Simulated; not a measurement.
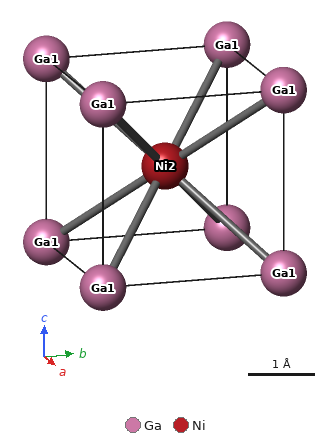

The structure (ball-and-stick view of the cell of the calculation, seen slightly off an axis; atoms are numbered from 1 in the order of the input). An atom can appear more than once, as a periodic image. Near neighbours in the periodic cell (some may lie outside the picture): Ga has 8 Ni at 2.50 Å; Ni has 8 Ga at 2.50 Å.

## Single-point calculation, with input and output: GaNi

System: GaNi (Pm-3m, 2 atoms in the cell).
Method: DFT, PBEsol, PAW with the program's default frozen-core files, scalar-relativistic, spin-polarised.

The structure derives from an entry of the Crystallography Open Database. It belongs to a series of runs on one base structure; here: free moments from the typed start, PAW files. Figures and captions count atoms from 1; the log counts them from 0 in places.

### Log
```
Engine: dft, aarch64-unknown-linux-gnu
Pseudopotentials: kind: paw
Pseudopotential: Ga, paw, valence charge 13, recommended cutoff 420 eV (normal), Ga.paw
Pseudopotential: Ni, paw, valence charge 18, recommended cutoff 420 eV (normal), Ni.paw
Functional definition: PBEsol
  exchange = pbesol_x
  correlation = pbesol_c
Crystal: 2 atoms, lattice volume = 24.037 Å³
Basis set: ecut = 420 eV, 461 PW (Γ), exchange–correlation on 40×40×40 points (8 copies of the dense FFT grid, shifted against one another)
Bands: 21, of which v1, the nominal top of the filled ones, is band 16 counted from 1 (15 counted from 0)
Symmetry: 48 space group operations
Space group: Pm-3m (ITA 221), of the structure as read, at distance tolerance 2.9e-5 Å
Magnetic group: BNS 221.92 (UNI 1594), of the structure as read, at distance tolerance 2.9e-5 Å
k-points: 84 of 1728
Non-local potential: Ga, projectors of the file, l = 0: 2, l = 1: 2, l = 2: 3, l = 3: 1
Non-local potential: Ni, projectors of the file, l = 0: 3, l = 1: 2, l = 2: 3, l = 3: 1
PAW form: soft (Blöchl's): semilocal exchange-correlation on the pseudo side does not see the compensation charge
PAW frozen core: Ga, regenerated for the run's functional, and the local potential with it (the file was generated under x = pbe(κ = 0.804, μ = 0.2195149727645171), c = pbe(β = 0.06672455060314922))
PAW frozen core: Ni, regenerated for the run's functional, and the local potential with it (the file was generated under x = pbe(κ = 0.804, μ = 0.2195149727645171), c = pbe(β = 0.06672455060314922))
PAW one-centre angular grid: Ga, 590 points (default); XC on 64 Gauss nodes
PAW one-centre angular grid: Ni, 590 points (default); XC on 64 Gauss nodes
Initial density: superposition of atomic densities (chi_scale 0.1, normalization cell)
Starting moments: Σ|m| = 1.5 μB on 1 of 2 sites
Initial wavefunctions: pseudopotential atomic-orbital guess
Functional: x = pbesol(κ = 0.804, μ = 0.12345679012345678), c = pbesol(β = 0.046)
SCF iter   1: F=—  HF=-9549.412706 eV  |F-HF|=—  |Δ(HF+E_count)|=         —  Δρ=1.77e-1 (↑4.83e-2 ↓1.77e-1)  dr2=4.44e0  dr2_m=2.57e0  M=0.236 μB ∫|m|=0.324 μB  β_m=0.30  ethr=3.10e-3  ⟨swp⟩=5.4  Hψ=14947  notcnv=0
preconditioner: auto → none  [metal: Δε(μ)=0.055 eV  Ē_g=15.860 eV  σ=0.050 eV  W_gap=0.26  n_scr=6 (ndim 8)  ℏωp=36.3 eV  f_vac=0.000  D(μ)=0.59/eV (n_scr^D=0)  sad-step TF]
SCF iter   2: F=—  HF=-9549.050975 eV  |F-HF|=—  |Δ(HF+E_count)|=   3.62e-1  Δρ=7.85e-2 (↑7.85e-2 ↓7.17e-2)  dr2=4.04e-1  dr2_m=1.16e0  M=0.261 μB ∫|m|=0.363 μB  β_m=0.30  ethr=3.10e-3  ⟨swp⟩=3.3  Hψ=7435  notcnv=0  defer=190
SCF iter   3: F=—  HF=-9548.954345 eV  |F-HF|=—  |Δ(HF+E_count)|=   9.66e-2  Δρ=6.43e-2 (↑5.25e-2 ↓6.43e-2)  dr2=1.94e-1  dr2_m=7.23e-1  M=0.213 μB ∫|m|=0.300 μB  β_m=0.30  ethr=1.30e-3  ⟨swp⟩=2.6  Hψ=6449  notcnv=0  defer=190
SCF iter   4: F=—  HF=-9548.921901 eV  |F-HF|=—  |Δ(HF+E_count)|=   3.24e-2  Δρ=4.56e-2 (↑4.56e-2 ↓4.11e-2)  dr2=4.36e-3  dr2_m=4.12e-1  M=0.193 μB ∫|m|=0.270 μB  β_m=0.30  ethr=6.27e-4  ⟨swp⟩=2.6  Hψ=5322  notcnv=0  defer=190
SCF iter   5: F=—  HF=-9548.950912 eV  |F-HF|=—  |Δ(HF+E_count)|=   2.90e-2  Δρ=3.55e-2 (↑3.55e-2 ↓3.40e-2)  dr2=7.60e-4  dr2_m=2.66e-1  M=0.162 μB ∫|m|=0.227 μB  β_m=0.30  ethr=1.41e-5  ⟨swp⟩=2.0  Hψ=7329  notcnv=0  defer=185
SCF iter   6: F=—  HF=-9548.970296 eV  |F-HF|=—  |Δ(HF+E_count)|=   1.94e-2  Δρ=2.95e-2 (↑2.95e-2 ↓2.64e-2)  dr2=1.94e-3  dr2_m=1.72e-1  M=0.136 μB ∫|m|=0.192 μB  β_m=0.30  ethr=2.45e-6  ⟨swp⟩=2.1  Hψ=6452  notcnv=0  defer=185
Mixer restart at iter 6: flushing history
spin-set hold released at iteration 6 (site moments contracting): the magnetisation degrees of freedom join the quasi-Newton model from the next iteration; the mixer history was flushed
SCF iter   7: F=—  HF=-9548.980706 eV  |F-HF|=—  |Δ(HF+E_count)|=   1.04e-2  Δρ=2.45e-2 (↑2.13e-2 ↓2.45e-2)  dr2=1.60e-3  dr2_m=1.16e-1  M=0.113 μB ∫|m|=0.158 μB  β_m=0.56  ethr=2.45e-6  ⟨swp⟩=1.7  Hψ=5063  notcnv=0  defer=184
SCF iter   8: F=—  HF=-9549.125211 eV  |F-HF|=—  |Δ(HF+E_count)|=   1.45e-1  Δρ=4.35e-2 (↑4.35e-2 ↓3.25e-2)  dr2=9.47e-1  dr2_m=6.85e-3  M=0.049 μB ∫|m|=0.066 μB  β_m=0.19  ethr=2.45e-6  ⟨swp⟩=4.0  Hψ=10210  notcnv=0  defer=181  recentre
SCF iter   9: F=—  HF=-9548.995031 eV  |F-HF|=—  |Δ(HF+E_count)|=   1.30e-1  Δρ=1.21e-2 (↑1.17e-2 ↓1.21e-2)  dr2=2.76e-5  dr2_m=3.11e-2  M=0.067 μB ∫|m|=0.092 μB  β_m=0.45  ethr=2.45e-6  ⟨swp⟩=3.3  Hψ=10240  notcnv=0  defer=177
SCF iter  10: F=—  HF=-9549.000739 eV  |F-HF|=—  |Δ(HF+E_count)|=   5.71e-3  Δρ=1.23e-3 (↑1.06e-3 ↓1.23e-3)  dr2=1.12e-5  dr2_m=2.88e-4  M=0.008 μB ∫|m|=0.013 μB  β_m=0.72  ethr=8.92e-8  ⟨swp⟩=3.0  Hψ=7645  notcnv=0  defer=177
SCF iter  11: F=—  HF=-9549.000918 eV  |F-HF|=—  |Δ(HF+E_count)|=   1.79e-4  Δρ=3.15e-4 (↑3.15e-4 ↓1.84e-4)  dr2=6.87e-6  dr2_m=1.24e-5  M=-0.001 μB ∫|m|=0.001 μB  β_m=0.86  ethr=3.61e-8  ⟨swp⟩=2.1  Hψ=5972  notcnv=0  defer=177
SCF iter  12: F=—  HF=-9549.000927 eV  |F-HF|=—  |Δ(HF+E_count)|=   9.06e-6  Δρ=2.51e-5 (↑2.06e-5 ↓2.51e-5)  dr2=2.18e-8  dr2_m=1.03e-7  M=-0.000 μB ∫|m|=0.000 μB  β_m=0.93  ethr=2.21e-8  ⟨swp⟩=2.0  Hψ=4286  notcnv=0  defer=177
iter 13 did not close the SCF: its close was put off for a magnetic moment that had not settled (scf_convergence_deferred on its scf_iter line)
SCF iter  13: F=-9549.000927 eV  HF=-9549.000927 eV  |F-HF|=4.54e-8  |Δ(HF+E_count)|=   1.56e-7  Δρ=8.00e-6 (↑5.05e-6 ↓8.00e-6)  dr2=1.87e-8  dr2_m=1.22e-9  M=0.000 μB ∫|m|=0.000 μB  β_m=0.77  ethr=7.03e-11  ⟨swp⟩=12.2  Hψ=24385  notcnv=0
iter 14 did not close the SCF: its close was put off for a magnetic moment that had not settled (scf_convergence_deferred on its scf_iter line)
SCF iter  14: F=-9549.000927 eV  HF=-9549.000927 eV  |F-HF|=2.47e-9  |Δ(HF+E_count)|=   1.23e-8  Δρ=2.77e-6 (↑1.58e-6 ↓2.77e-6)  dr2=1.32e-9  dr2_m=5.75e-10  M=0.000 μB ∫|m|=0.000 μB  β_m=0.67  ethr=6.04e-11  ⟨swp⟩=5.0  Hψ=18681  notcnv=0
iter 15 did not close the SCF: its close was put off for a magnetic moment that had not settled (scf_convergence_deferred on its scf_iter line)
SCF iter  15: F=-9549.000927 eV  HF=-9549.000927 eV  |F-HF|=2.91e-11  |Δ(HF+E_count)|=  6.62e-10  Δρ=8.71e-7 (↑8.71e-7 ↓5.61e-7)  dr2=5.50e-11  dr2_m=1.04e-10  M=0.000 μB ∫|m|=0.000 μB  β_m=0.83  ethr=4.26e-12  ⟨swp⟩=4.6  Hψ=17469  notcnv=0
SCF iter  16: F=-9549.000927 eV  HF=-9549.000927 eV  |F-HF|=9.09e-12  |Δ(HF+E_count)|=  9.64e-11  Δρ=2.09e-7 (↑9.53e-8 ↓2.09e-7)  dr2=1.03e-11  dr2_m=3.05e-12  M=-0.000 μB ∫|m|=0.000 μB  ethr=1.00e-12  ⟨swp⟩=4.0  Hψ=15404  notcnv=0
WARN: the starting moments were not kept: the SCF closed with an absolute magnetisation of 1.3e-6 μB, where they sum to 1.5 μB in size (1 site). That is at most 0.1 of that sum. Measured as dr2_m measures the in/out step, that magnetisation stands 1.5e-12 eV from none, at or under the dr2_threshold of 1.0e-7 eV: it is no larger than a step whose dr2_m would equal this threshold. The system may hold no moment; this SCF shows only that its start led to no more than that. To try another start: raise the starting moments (crystal.atoms[].spin, magnetization.per_species, magnetization.initial_magnetization, or on a non-collinear deck that types none of these the spinor_matrix: blocks that start its atoms; where the total moment is fixed, keep their sum and leave initial_magnetization as it is; typed ones take the place of any that the run laid by itself, positive ones on a crystal's lanthanoids without a Hubbard term where scf.initial_density.shell_occupations: [] is typed) or, if the notice of its spin-set hold's release reads "site moments contracting" or "site moments show no strong build", lengthen the hold (scf.mixing.spin_hold: { on: { confirm: 4 } }). Each may lead to a state that holds a moment. A second SCF, from the converged charge density, with the starting moments and any scf.initial_density.shell_occupations laid on it anew, would have followed, and was not run: the deck does not ask for one (magnetization.retry_lost_moments is false, the default). To let it run, set magnetization.retry_lost_moments: true and run the deck again, where that key's refused combinations let it; where memory then withholds it, that run's warning says so.
SCF 1 converged in 16 iterations: F = -9549.000927 eV  dr2 = 1.03e-11
  greatest PAW one-centre occupation: 1.001 electrons in one spin orbital (limit 2), on the Ni atom at site 1 (counted from 0), in its partial waves of l = 1
```

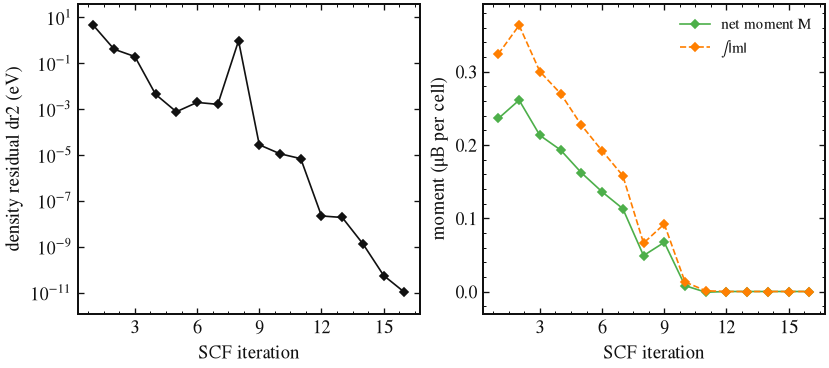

Convergence of the self-consistent field: density residual dr2 and magnetic moment against the SCF iteration. The residual falls unevenly and jumps up by a factor of two or more 2 times on the way down. The net moment goes from 0.2 to 0.0 μB per cell, and ∫|m| falls to zero.

```
SCF converged after 16 iterations
Magnetization: -0.0000 μB (15.5000 up, 15.5000 down)
Absolute magnetization: 0.0000 μB (∫|ρ↑−ρ↓|, with the PAW one-centre terms)
Spin contamination: 0.0000 ħ² per cell (⟨S²⟩ above its minimum at these occupations)
Per-site moments (μB) at R_I (Å): [(1.2026290844822327e-7, 1.0309815925702797), (-9.159904841115997e-7, 1.0309815925702797)]
Free energy (F): -9549.000927 eV
Harris-Foulkes:  -9549.000927 eV  (|F-HF|=9.09e-12)
Internal energy: -9548.993155 eV  (E = F + TS)
E sigma→0 (E₀):  -9548.997041 eV
Entropy (-TS):   -0.007773 eV (-3.886 meV/atom)
Fermi energy:    16.528812 eV
--- Per-component energies (eV) ---
  E_band       = -266.267282
  E_kinetic    = 403.683407
  E_local      = -5159.323500  (includes V_loc(G=0)·N_el)
  E_nonlocal   = 1067.996742
  E_hartree    = 2268.002082
  E_xc         = -154.164977
  E_vxc        = -169.071498  (∫ρ·V_xc dr)
  E_paw        = -3550.343182  (= ΣΔE_a)
  E_vpaw       = -945.557220  (= ΣTr[D̂ρ^β])
  E_aug_tail   = 0.000408  (compensation charges beyond the density's cutoff)
  E_ewald      = -4425.904401
  E_core_change = 1.060267  (= ΣΔE_core)
  E_smearing   = -0.007773  (= −TS)
  E_closure    = 0.000000  (closes the sum)
  Σ components = -9549.000927   (vs F -9549.000927, Δ=0.00e0)
--- Forces (eV/Å), atoms counted from 1 ---
  atom   1  Ga     0.00000000    -0.00000000    -0.00000000
  atom   2  Ni     0.00000000    -0.00000000    -0.00000000
  max |Σ_I F_I| component: 6.44e-30 eV/Å
--- Stress (GPa, compression-positive) ---
       -2.289231      -0.000000       0.000000
        0.000000      -2.289231       0.000000
       -0.000000      -0.000000      -2.289231
  P = ⅓ Tr σ = -2.2892 GPa (-22.892 kbar)
--- Band table (eV; the first three rows and the last of 168) ---
  k-point 0 ↑: bands = ["-86.3688", "-46.9269", "-46.9269", "-46.9269", "1.3058", "1.3058", "1.6453", "1.6453", "1.6453", "4.2998", "13.6296", "13.6296", "15.1348", "15.1348", "15.1348", "21.4412", "21.4412", "21.4412", "27.0715", "27.0715", "28.1470"]
  k-point 1 ↑: bands = ["-86.3687", "-46.9284", "-46.9267", "-46.9267", "1.3093", "1.3237", "1.6386", "1.6386", "1.6468", "4.4297", "13.6112", "13.6419", "15.0636", "15.0636", "15.1351", "20.4060", "21.6572", "21.6572", "27.1106", "27.5812", "29.0032"]
  k-point 2 ↑: bands = ["-86.3685", "-46.9326", "-46.9264", "-46.9264", "1.3188", "1.3711", "1.6203", "1.6203", "1.6508", "4.8202", "13.4896", "13.6757", "14.8829", "14.8829", "15.1357", "18.5584", "22.2715", "22.2715", "27.2283", "27.8827", "31.6029"]
  k-point 83 ↓: bands = ["-86.3646", "-46.9456", "-46.9456", "-46.9456", "1.3836", "1.3836", "1.3836", "1.8046", "1.8046", "12.2596", "12.2596", "12.2596", "15.6294", "15.6294", "17.0534", "19.9887", "19.9887", "19.9887", "20.6360", "20.6360", "20.6360"]
```

### File rho_z.tsv
```
# z_ang	rho[e/angstrom^3]	rho_spin[e/angstrom^3]
# format = dft-planar-average/11
# lattice	2.886000000	0.000000000	0.000000000
# lattice	0.000000000	2.886000000	0.000000000
# lattice	0.000000000	0.000000000	2.886000000
# sites	2
# site	31	0.000000000	0.000000000	0.000000000
# site	28	1.443000000	1.443000000	1.443000000
0.000000	2.172765e0	-7.832380e-9
0.144300	1.809622e0	5.717426e-9
0.288600	1.117055e0	2.641662e-8
0.432900	6.382768e-1	2.493811e-8
0.577200	4.501142e-1	1.336956e-9
0.721500	4.398850e-1	-3.829283e-8
0.865800	5.844819e-1	-8.506635e-8
1.010100	9.720107e-1	-1.337735e-7
1.154400	1.700155e0	-2.073033e-7
1.298700	2.588468e0	-3.573889e-7
1.443000	3.020149e0	-4.605348e-7
1.587300	2.588468e0	-3.573889e-7
1.731600	1.700155e0	-2.073033e-7
1.875900	9.720107e-1	-1.337735e-7
2.020200	5.844819e-1	-8.506635e-8
2.164500	4.398850e-1	-3.829283e-8
2.308800	4.501142e-1	1.336956e-9
2.453100	6.382768e-1	2.493811e-8
2.597400	1.117055e0	2.641662e-8
2.741700	1.809622e0	5.717426e-9
```

### File v_z.tsv
```
# z_ang	v_es[eV]	v_tot_up[eV]	v_tot_dn[eV]
# format = dft-planar-average/11
# xc	pbesol
# density_cutoff_ev	1680
# datasets	Ga=:simpson_from_first_knot:soft:shift=-1252651	Ni=:simpson_from_first_knot:soft:shift=-1124341
# lattice	2.886000000	0.000000000	0.000000000
# lattice	0.000000000	2.886000000	0.000000000
# lattice	0.000000000	0.000000000	2.886000000
# sites	2
# site	31	0.000000000	0.000000000	0.000000000
# site	28	1.443000000	1.443000000	1.443000000
0.000000	8.706728e0	-3.788813e0	-3.788812e0
0.144300	8.811103e0	-3.626088e0	-3.626087e0
0.288600	9.114010e0	-3.142907e0	-3.142907e0
0.432900	9.584339e0	-2.417528e0	-2.417528e0
0.577200	9.957786e0	-1.850335e0	-1.850335e0
0.721500	9.730716e0	-2.080989e0	-2.080990e0
0.865800	8.724603e0	-3.292007e0	-3.292008e0
1.010100	7.022822e0	-5.303700e0	-5.303701e0
1.154400	5.145985e0	-7.505118e0	-7.505120e0
1.298700	3.795310e0	-9.102314e0	-9.102316e0
1.443000	3.310771e0	-9.678008e0	-9.678011e0
1.587300	3.795310e0	-9.102314e0	-9.102316e0
1.731600	5.145985e0	-7.505118e0	-7.505120e0
1.875900	7.022822e0	-5.303700e0	-5.303701e0
2.020200	8.724603e0	-3.292007e0	-3.292008e0
2.164500	9.730716e0	-2.080989e0	-2.080990e0
2.308800	9.957786e0	-1.850335e0	-1.850335e0
2.453100	9.584339e0	-2.417528e0	-2.417528e0
2.597400	9.114010e0	-3.142907e0	-3.142907e0
2.741700	8.811103e0	-3.626088e0	-3.626087e0
```

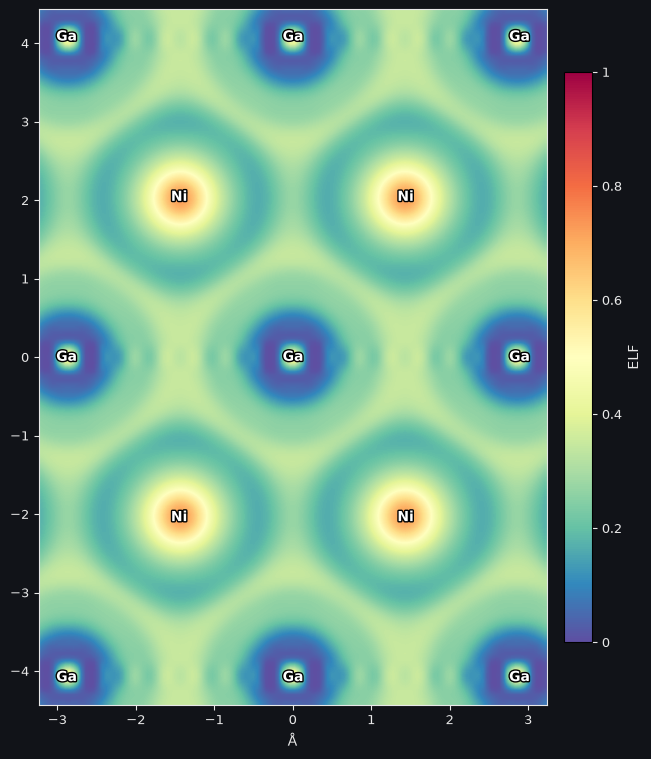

Electron localisation function on the (101̄) plane of the conventional cell. Ga–Ni (2.50 Å): the ELF is about 0.30 at the midpoint (no shared electron pair). The strong features right at Ga and Ni lie inside the PAW spheres (semicore, d or f shells) and say nothing about bonding. In a PAW calculation such maps are meaningful between the atoms, not at the nuclei.

The run was set up as follows.

### The input
```yaml
crystal:
  lattice:
    - [2.886, 0.0, 0.0]
    - [0.0, 2.886, 0.0]
    - [0.0, 0.0, 2.886]
  atoms:
    - { symbol: Ga, position: [0.0, 0.0, 0.0] }
    - { symbol: Ni, position: [0.5, 0.5, 0.5], spin: 1.5 }
magnetization:
  spin_polarized: true
kpoints:
  mp_grid: { grid: [12, 12, 12] }
scf:
  occupations: { method: fermi_dirac, width: 0.05 }
  lower_state_search: "off"
hamiltonian:
  xc: pbesol
  pseudopotentials: { kind: paw }
output:
  forces: true
  stress: true
  eigenvalues: true
  write_density: true
  write_potential: true
  elf: true
  volumetric_format: npy
```

Command:
```bash
dft run input.yaml --threads 2 --pin off --max-ram 5120MiB --backend cpu --events-out ev --progress --plain --runs-dir out
```

### Key numbers

```tsv
quantity	value
outcome	converged
space group (tolerance 0.01 Å)	Pm-3m (221)
electrons treated	31
free energy	−9549.0009 eV
Fermi energy	16.529 eV
net moment of the cell	0.00 μB
integrated absolute moment	0.00 μB
pressure	−2.29 GPa
largest force (length of the vector)	under 0.001 eV/Å
hardware	2 threads of Arm Neoverse V1, 24 GiB of memory available, shared host
wall time	8.7 s (CPU time 14 s)
peak memory	0.35 GiB
```

### Notes

Warnings of the run: some starting moments were not kept.
